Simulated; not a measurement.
# Band structure of AlClO

A single layer of AlClO with a rectangular cell, 2.1 Å from its lowest to its highest nuclei, a = 3.164 Å and b = 3.556 Å in the plane. The bands below were computed with PBE (a plane-wave cutoff of 420 eV and 7 × 6 × 1 k-points). Dots are the computed points. Zero is the top of the valence band.

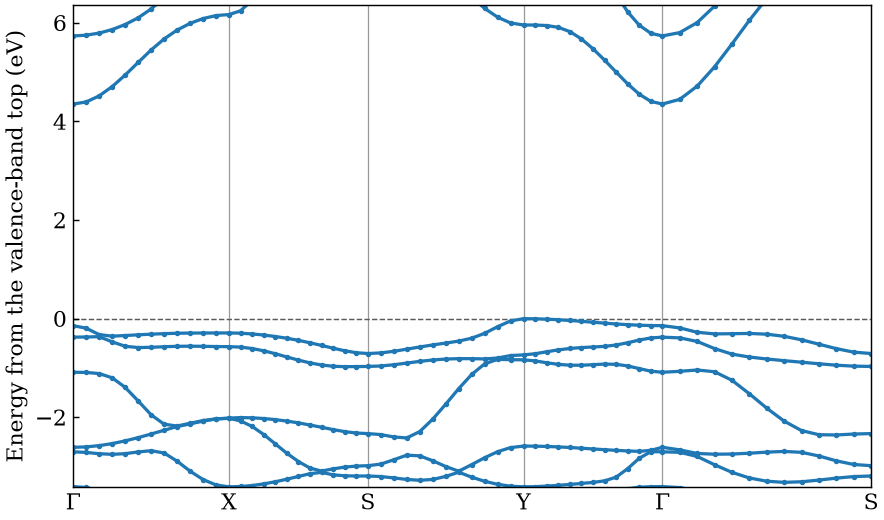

Along this path the valence-band top lies at Y and the conduction-band bottom at Γ. That makes an indirect gap of 4.35 eV. Vertical transitions start at 4.49 eV, at Γ. Gaps from PBE tend to fall short of measured ones, often by a third or more.

Cost of the run (SCF and bands, PBE, AlClO, 3 atoms, k-mesh 7×6×1, cutoff 420 eV): 2 s of wall time on 4 threads of AMD EPYC 9R45 (Zen 5), shared host.
